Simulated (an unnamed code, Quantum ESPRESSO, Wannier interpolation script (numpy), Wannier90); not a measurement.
# Berry curvature and Hall response of Fe4N, part 3 of 3

Aim: the intrinsic anomalous Hall and Nernst conductivities of Fe4N, and how far they are converged.

Quantum ESPRESSO and Wannier90; PBE, plane waves, spinors with spin–orbit coupling; Wannier interpolation.

So far. Step 2 (SCF on spinors): The run ends ferromagnetic, in the typed pattern.

### Step 9. Sums over the zone

Level of this step: Wannier interpolation of PBE plane-wave DFT on spinors with spin-orbit coupling, PseudoDojo norm-conserving fully relativistic potentials; rigid bands, intrinsic parts; majority spin along the axis (Wannier interpolation script (numpy)).

Now the model is summed over the zone. Several meshes show the convergence; the finer ones use the symmetry of the state to skip equivalent points.

A script takes Wannier90's subspace and gauge as they are, with no iterations of its own, and reads the exact spin matrices. Pairs of states closer than 0.02 eV are damped in the spin and orbital sums (the key broadening serves the optics alone). Meshes are rounded to multiples of the Wannier mesh, and the results are averaged over the point group, which imposes its zeros and equalities. The key l_leaves_out drops the listed p shells from the orbital operator. Vectors are given as (σ_yz, σ_zx, σ_xy). The axis is that of the majority spin, which the programs print as a positive magnetization (up less down electrons); the magnetic moment of electrons points against their spin, so papers that count along it give the other sign.

Input file berry.in:

```
seed = w
model = wannier90
reduce_mesh = true
fermi_energy = 19.10596
temperature = 300
threads = 4
electrons = 37
moments = 1.391 1.390 -0.000  1.391 1.391 -0.000  1.390 1.391 -0.000  1.886 1.886 -0.000  0.024 0.024 0.000
meshes = 16 16 16  32 32 32  48 48 48
outer_window = 0.5 71.98
frozen_window = 0.5 22.11
l_leaves_out = 2 5 8 11  # p shells of the metals
broadening = 0.2
plane = -0.5 -0.0 -0.5  1 0 0  0 0 1
plane_points = 61
node_window = 0.2
node_mesh = 10
```

Run with:

```bash
$ python berry.py berry.in
```

Log:

```text
Wannier interpolation of Berry-phase quantities

 bands 162, functions 80, k-points 64 (4 4 4), neighbours 6
 states in the outer window: 152 to 161; frozen: 48 to 51
 subspace: Omega_I = 41.0925 A^2 [...]; least singular value of the projections 2.39e-01; [...]; share on the trial orbitals 0.9877
 total spread 74.8401 A^2
   n      centre (A)                     spread (A^2)
   1    0.0000    1.8368    1.8368     1.5675
   2    0.0000    1.8368    1.8368     1.5675
   3    0.0000    1.8368    1.8368     1.5201
   4    0.0000    1.8368    1.8368     1.5201
   5    0.0000    1.8368    1.8368     1.5328
   6    0.0000    1.8368    1.8368     1.5328
[...]
sums are averaged over 8 operations of the point group (4 with time reversal)
 Fermi level of the model for 37 electrons at 300 K: 19.1195 eV (+14 meV from the typed one)
 model ready after 28 s

 anomalous Hall conductivity at the Fermi level (S/cm)
   mesh            T = 0: yz          zx          xy    |  T: yz          zx          xy       seconds   points summed
   16   16   16       -902.0      -902.0         0.0  |     -1085.3     -1085.3         0.0      22.2      4096
   32   32   32      -1252.7     -1252.7         0.0  |     -1356.4     -1356.4         0.0      37.1      6720
   48   48   48      -1095.0     -1095.0         0.0  |     -1134.1     -1134.1         0.0     104.4     19264
 mesh 16 16 16: spin Hall z:xy x:yz y:zx    -129.2     -54.3    -134.1; orbital    2152.8    2079.0    2020.6; Nernst  -3.859  -3.859   0.000
 mesh 32 32 32: spin Hall z:xy x:yz y:zx    -124.2     -47.1     -64.8; orbital    2121.4    2098.7    2088.5; Nernst  -8.690  -8.690   0.000
 mesh 48 48 48: spin Hall z:xy x:yz y:zx     -98.1     -50.2     -67.7; orbital    2092.3    2069.8    2059.1; Nernst  -3.264  -3.264   0.000
 largest part removed by the averaging on the shifted mesh 16 16 16 (noise of model and mesh): ahc 16, shc 95, ohc 170

 at the Fermi level, T = 300 K: states below 37.000, density of states 6.812 /eV a cell
 anomalous Nernst conductivity yz zx xy (A/(m K)):    -3.264    -3.264     0.000
 plasma energies xx yy zz (eV):    4.151    4.151    4.149
 spin moment of the model (muB):    6.598    6.598    0.000
 orbital moment about the atoms (muB):   0.2029   0.2029   0.0000
 spin Hall conductivity ((hbar/e) S/cm); rows current, columns field
   x         0.0        0.0      -87.7
             0.0        0.0      -50.2
            88.4       67.7        0.0
   y         0.0        0.0       50.2
             0.0        0.0       87.7
           -67.7      -88.4        0.0
   z        36.2      -98.1        0.0
            98.1      -36.2        0.0
             0.0        0.0        0.0
 orbital (atom-centred) Hall conductivity ((hbar/e) S/cm); rows current, columns field
   x         0.0        0.0      -13.0
             0.0        0.0     2069.8
            -2.9    -2059.1        0.0
   y         0.0        0.0    -2069.8
             0.0        0.0       13.0
          2059.1        2.9        0.0
   z        18.9     2092.3        0.0
         -2092.3      -18.9        0.0
             0.0        0.0        0.0
[...]
curvature map on 61 x 61 points: largest |Omega| x y z (A^2)     9270.4      178.3     7334.1

 touching points of neighbouring bands within 0.2 eV: 40 found (42 s; the search isn't exhaustive)
    k (fractional)              lower band  E-EF (eV)  Chern number
   0.0110   0.0110   0.0000       38       0.160 line or unresolved
   0.2188   0.2188   0.2223       36       0.068 line or unresolved
   0.2185   0.2185  -0.1668       36       0.059 line or unresolved
  -0.1169   0.1169  -0.1612       38       0.180 line or unresolved
   0.1168  -0.1168  -0.1612       38       0.180 line or unresolved
  -0.1333  -0.2432   0.1917       37       0.034 line or unresolved
  -0.2432  -0.1333   0.1917       37       0.034 line or unresolved
  -0.3776   0.2693   0.2450       37       0.076 line or unresolved
   0.2693  -0.3776   0.2450       37       0.076 line or unresolved
  -0.0696  -0.3316   0.2605       38       0.070 line or unresolved
  -0.3316  -0.0696   0.2605       38       0.070 line or unresolved
  -0.1460   0.1460  -0.0957       38       0.182 line or unresolved
   0.1460  -0.1460  -0.0957       38       0.182 line or unresolved
  -0.2075   0.2075   0.2230       36       0.066 line or unresolved
   0.2076  -0.2076   0.2230       36       0.066 line or unresolved
  -0.1396   0.2181  -0.2167       37       0.040 line or unresolved
   0.2181  -0.1396  -0.2167       37       0.040 line or unresolved
   0.2106  -0.2823  -0.1691       37       0.073 line or unresolved
  -0.2823   0.2106  -0.1691       37       0.073 line or unresolved
   0.1610   0.1610   0.0000       38       0.164 line or unresolved
   0.2524  -0.2524   0.0509       37      -0.067 line or unresolved
  -0.2524   0.2524   0.0509       37      -0.067 line or unresolved
  -0.3794   0.3794  -0.1733       37       0.074 line or unresolved
   0.3794  -0.3794  -0.1733       37       0.074 line or unresolved
  -0.1983  -0.2771  -0.1776       37       0.073 line or unresolved
  -0.2771  -0.1983  -0.1776       37       0.073 line or unresolved
   0.1983   0.2771  -0.1776       37       0.073 line or unresolved
   0.2771   0.1983  -0.1776       37       0.073 line or unresolved
   0.0164   0.2947  -0.5000       36      -0.119 line or unresolved
   0.2947   0.0164  -0.5000       36      -0.119 line or unresolved
  -0.2664   0.1366  -0.2334       37       0.059 line or unresolved
   0.1366  -0.2664  -0.2334       37       0.059 line or unresolved
  -0.2474  -0.2474  -0.1095       38       0.037 line or unresolved
  -0.4950  -0.4950   0.0000       36      -0.005 line or unresolved
  -0.2667  -0.2667   0.1081       37       0.047 line or unresolved
  -0.0175   0.3420   0.3300       36      -0.081 line or unresolved
   0.3420  -0.0175   0.3300       36      -0.081 line or unresolved
  -0.2930  -0.1551   0.1424       38       0.072 line or unresolved
  -0.1551  -0.2930   0.1424       38       0.072 line or unresolved
   0.4796  -0.1349   0.5000       37       0.010 line or unresolved

 done after 267 s
```

Run time: 4.5 min. Hardware: 4 threads of Arm Neoverse V1, shared host; peak memory 1.1 GiB.

The model follows the run's bands within 1.5 eV of the Fermi energy to 6.7 meV r.m.s. and 102 meV at worst, inside the 50 and 400 meV that were set as limits.

On the meshes from coarse to fine the Hall conductivity along the spin axis at 300 K reads -1535, -1918 and -1604 S/cm. The last step changes it by about 20 %, so the sum is not converged.

T = 300 K, mesh [48, 48, 48]. The anomalous Hall conductivity, yz = zx by shift of the Fermi energy, zero at the neutral filling:

| shift of the Fermi energy (eV) | anomalous Hall conductivity, yz = zx (S/cm) |
| --- | --- |
| -1.4 | -952 |
| -1.2 | -138 |
| -1.0 | -184 |
| -0.8 | -281 |
| -0.6 | -365 |
| -0.4 | -256 |
| -0.2 | -916 |
| 0.0 | -1134 |
| 0.2 | -620 |
| 0.4 | -397 |
| 0.6 | -671 |
| 0.8 | -544 |
| 1.0 | -320 |
| 1.2 | 4.70 |
| 1.4 | -425 |

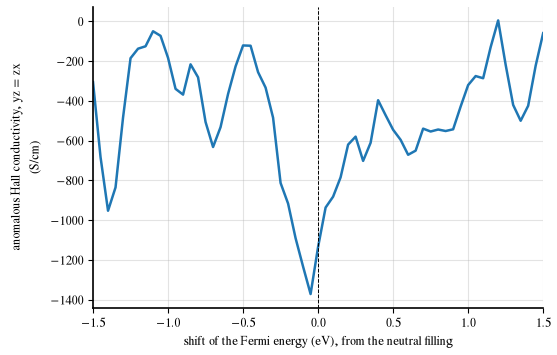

Anomalous Hall conductivity, yz = zx against shift of the Fermi energy.

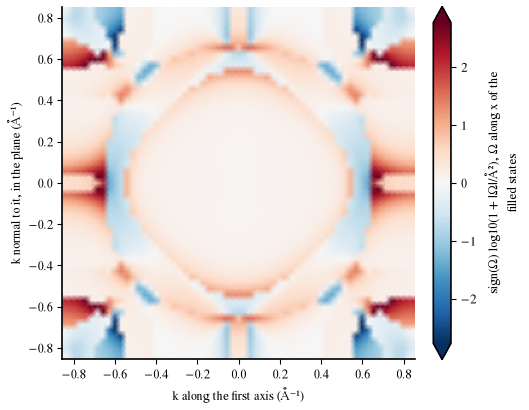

Sign(Ω) log10(1 + |Ω|/Å²), Ω along x of the filled states over k along [1.0, 0.0, 0.0] and k along [0.0, 0.0, 1.0].

Touching points found near the Fermi energy:

| k1 | k2 | k3 | lower band of the model | E - EF (eV) | Chern number (0: line or unresolved) |
| --- | --- | --- | --- | --- | --- |
| 0.011 | 0.011 | 0 | 38 | 0.16 | 0 |
| 0.2188 | 0.2188 | 0.2223 | 36 | 0.068 | 0 |
| 0.2185 | 0.2185 | -0.1668 | 36 | 0.059 | 0 |
| -0.1169 | 0.1169 | -0.1612 | 38 | 0.18 | 0 |
| 0.1168 | -0.1168 | -0.1612 | 38 | 0.18 | 0 |
| -0.1333 | -0.2432 | 0.1917 | 37 | 0.034 | 0 |
| -0.2432 | -0.1333 | 0.1917 | 37 | 0.034 | 0 |
| -0.3776 | 0.2693 | 0.245 | 37 | 0.076 | 0 |
| 0.2693 | -0.3776 | 0.245 | 37 | 0.076 | 0 |
| -0.0696 | -0.3316 | 0.2605 | 38 | 0.07 | 0 |
| -0.3316 | -0.0696 | 0.2605 | 38 | 0.07 | 0 |
| -0.146 | 0.146 | -0.0957 | 38 | 0.182 | 0 |
| 0.146 | -0.146 | -0.0957 | 38 | 0.182 | 0 |
| -0.2075 | 0.2075 | 0.223 | 36 | 0.066 | 0 |
| 0.2076 | -0.2076 | 0.223 | 36 | 0.066 | 0 |
| -0.1396 | 0.2181 | -0.2167 | 37 | 0.04 | 0 |
| 0.2181 | -0.1396 | -0.2167 | 37 | 0.04 | 0 |
| 0.2106 | -0.2823 | -0.1691 | 37 | 0.073 | 0 |
| -0.2823 | 0.2106 | -0.1691 | 37 | 0.073 | 0 |
| 0.161 | 0.161 | 0 | 38 | 0.164 | 0 |
| 0.2524 | -0.2524 | 0.0509 | 37 | -0.067 | 0 |
| -0.2524 | 0.2524 | 0.0509 | 37 | -0.067 | 0 |
| -0.3794 | 0.3794 | -0.1733 | 37 | 0.074 | 0 |
| 0.3794 | -0.3794 | -0.1733 | 37 | 0.074 | 0 |
| -0.1983 | -0.2771 | -0.1776 | 37 | 0.073 | 0 |
| -0.2771 | -0.1983 | -0.1776 | 37 | 0.073 | 0 |
| 0.1983 | 0.2771 | -0.1776 | 37 | 0.073 | 0 |
| 0.2771 | 0.1983 | -0.1776 | 37 | 0.073 | 0 |
| 0.0164 | 0.2947 | -0.5 | 36 | -0.119 | 0 |
| 0.2947 | 0.0164 | -0.5 | 36 | -0.119 | 0 |
| -0.2664 | 0.1366 | -0.2334 | 37 | 0.059 | 0 |
| 0.1366 | -0.2664 | -0.2334 | 37 | 0.059 | 0 |
| -0.2474 | -0.2474 | -0.1095 | 38 | 0.037 | 0 |
| -0.495 | -0.495 | 0 | 36 | -0.005 | 0 |
| -0.2667 | -0.2667 | 0.1081 | 37 | 0.047 | 0 |
| -0.0175 | 0.342 | 0.33 | 36 | -0.081 | 0 |
| 0.342 | -0.0175 | 0.33 | 36 | -0.081 | 0 |
| -0.293 | -0.1551 | 0.1424 | 38 | 0.072 | 0 |
| -0.1551 | -0.293 | 0.1424 | 38 | 0.072 | 0 |
| 0.4796 | -0.1349 | 0.5 | 37 | 0.01 | 0 |

Lorentzian half width 0.2 eV; sound only where both levels lie in the frozen window. The interband conductivity by photon energy:

| photon energy (eV) | Re xx = Re yy = Re zz (S/cm) | Re yz = Re zx (S/cm) | Im yz = Im zx (S/cm) |
| --- | --- | --- | --- |
| 0.000 | 4333 | -349 | 0 |
| 0.500 | 4218 | -205 | -106 |
| 1.000 | 4817 | -150 | -159 |
| 1.500 | 4503 | -76 | -153 |
| 2.000 | 4357 | -36 | -118 |
| 2.500 | 5408 | -43 | -131 |
| 3.000 | 6325 | 18 | -146 |
| 3.500 | 5878 | 45 | -93 |
| 4.000 | 5337 | 35 | -66 |
| 4.500 | 4963 | 40 | -57 |
| 5.000 | 4829 | 32 | -34 |
| 5.500 | 4993 | 18 | -50 |
| 6.000 | 5019 | 50 | -44 |

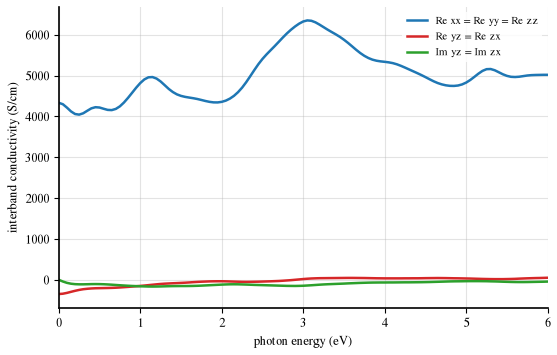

Interband conductivity against photon energy.

### Step 10. Spin Hall conductivity by postw90

postw90 gives one component by its own formula, as a check of size and sign.

Input file w.win:

```
(the same file with)
berry = true
berry_task = shc
shc_method = qiao
berry_kmesh = 12 12 12
shc_alpha = 1
shc_beta = 2
shc_gamma = 3
kubo_adpt_smr = false
kubo_smr_fixed_en_width = 0.05
fermi_energy_min = 18.1060
fermi_energy_max = 20.1060
fermi_energy_step = 0.1
```

Run with:

```bash
$ OMP_NUM_THREADS=1 mpirun -n 4 postw90.x w > shc.out
```

Log:

```text
[excerpt: banners, tables of k-points and intermediate centres left out]
                                    SYSTEM
                                    ------
                              Lattice Vectors (Ang)
                    a_1     3.673673   0.000000   0.000000
                    a_2     0.000000   3.673673   0.000000
                    a_3     0.000000   0.000000   3.673673
                   Unit Cell Volume:      49.57943  (Ang^3)
                        Reciprocal-Space Vectors (Ang^-1)
                    b_1     1.710328   0.000000   0.000000
                    b_2     0.000000   1.710328   0.000000
                    b_3     0.000000   0.000000   1.710328
 *----------------------------------------------------------------------------*
 |   Site       Fractional Coordinate          Cartesian Coordinate (Ang)     |
 +----------------------------------------------------------------------------+
 | fe   1   0.00000   0.50000   0.50000   |    0.00000   1.83684   1.83684    |
 | fe   2   0.50000   0.50000   0.00000   |    1.83684   1.83684   0.00000    |
 | fe   3   0.50000   0.00000   0.50000   |    1.83684   0.00000   1.83684    |
 | fe   4   0.00000   0.00000   0.00000   |    0.00000   0.00000   0.00000    |
 | n    1   0.50000   0.50000   0.50000   |    1.83684   1.83684   1.83684    |
 *----------------------------------------------------------------------------*
 *-------------------------------- POSTW90 -----------------------------------*
 |  Number of Wannier Functions               :                80             |
 |  Number of electrons per state             :                 1             |
 |  Scissor shift applied to conduction bands :             0.000             |
 |  Number of valence bands                   :       not defined             |
[... cut ...]
 +----------------------------------------------------------------------------+
 | Completeness relation is fully satisfied [Eq. (B1), PRB 56, 12847 (1997)]  |
 +----------------------------------------------------------------------------+
 |                  b_k Vectors (Ang^-1) and Weights (Ang^2)                  |
 |                  ----------------------------------------                  |
 |            No.         b_k(x)      b_k(y)      b_k(z)        w_b           |
 |            ---        --------------------------------     --------        |
 +----------------------------------------------------------------------------+
 |                           b_k Directions (Ang^-1)                          |
 |                           -----------------------                          |
 |            No.           x           y           z                         |
 |            ---        --------------------------------                     |
 +----------------------------------------------------------------------------+
 Reading restart information from file w.chk :
 written on   at 23:44:25 ... done
 Reading overlaps from w.mmn in get_AA_R
 Reading spin matrices from w.spn in get_SS_R : Created
 Reading spin matrices from w.spn in get_SHC_R : Created
 Reading overlaps from w.mmn in get_SHC_R
 Properties calculated in module  b e r r y
   * Spin Hall Conductivity
     Qiao's SHC (Phys.Rev.B 98.214402)
     Fermi energy scan
 Calculation started
 Interpolation grid: 12 12 12
 Using fixed smearing
       fixed smearing width    0.050 eV
 Output data files related to Spin Hall conductivity:
   * w-shc-fermiscan.dat
 All done: postw90 exiting
[key lines of the parts left out:]
|  Fermi energy     :      21 steps from   18.106 to   20.106 eV             |
```

The component asked for, z:xy, has its spin off the axis of the moments.

T = 0 K, mesh [12, 12, 12]. Table of spin Hall conductivity, z:xy by shift of the Fermi energy, zero at the Fermi energy typed for the model:

| shift of the Fermi energy (eV) | spin Hall conductivity, z:xy ((hbar/e) S/cm) |
| --- | --- |
| -1.000 | 163 |
| -0.900 | 764 |
| -0.800 | 325 |
| -0.700 | -36.2 |
| -0.600 | -6.7 |
| -0.500 | 36.6 |
| -0.400 | -20.5 |
| -0.300 | -173 |
| -0.200 | -115 |
| -0.100 | 1.9 |
| 0.000 | -27.9 |
| 0.100 | -23.2 |
| 0.200 | -37 |
| 0.300 | -20.2 |
| 0.400 | -1.9 |
| 0.500 | -20.2 |
| 0.600 | -3.1 |
| 0.700 | -1215 |
| 0.800 | -1219 |
| 0.900 | -1220 |
| 1.000 | -1127 |

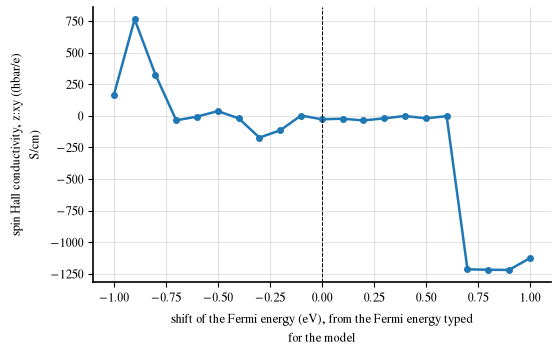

Spin Hall conductivity, z:xy, plotted against shift of the Fermi energy.

The scan is centred on the Fermi energy typed for the model. At zero temperature and on this coarse mesh it is a rough check: at zero shift it gives -27.9, and the dense sum at 300 K gave -98.1 for this component. The two also damp close pairs of states differently (0.05 and 0.02 eV), which matters where spin–orbit splittings are that small.

### Step 11. What came out

```
state                                             : ferromagnetic
anomalous Hall conductivity at 300 K (yz, zx, xy) : -1134, -1134, 0 S/cm
anomalous Nernst conductivity at 300 K            : -3.3, -3.3, 0 A/(m K), in doubt
Wannier functions                                 : 80, miss along the path 6.7 meV r.m.s. near the Fermi energy
```

**Reading.** At 300 K the intrinsic Hall conductivity along the spin axis is -1604 S/cm (in doubt, see below). In doubt: the Hall value (not converged in the mesh) and the Nernst value (not converged in the mesh). A shift of the Fermi energy by ±0.1 eV moves the largest component between -1371 and -882 S/cm. The curvature is concentrated in small spots (up to 9270 Å² on the map), which is why the sums need dense meshes. No headline spin Hall value is taken, since the listed components don't have their spin along these moments. Only the intrinsic part is computed; wherever there are carriers, scattering adds side-jump and skew parts of either sign. The typed magnetic state was kept; it was not shown to be the lowest, and a real sample may order otherwise. The cell comes from a database of computed structures and need not be a phase that has been made.

[Logs and program files are shortened in this print: banners, set-up blocks, solver, clock and traceback lines can be left out without a mark of their own.]

[Logs are printed without paths, hosts, clocks, repeated set-up lines and the standing remarks that a program may print on its own settings, such as how far it seeks lower states.]

[Hosts, paths, dates, database ids (printed as entryN), source tags and the programs' standing remarks are cut or masked in the printed files.]

[Where a cell is said to come from a database of computed structures, the database is the Materials Project.]

[Lattice constants of own cells that a recipe calls measured were typed without a cited source.]

[This study's Quantum ESPRESSO runs used version 7.5.]
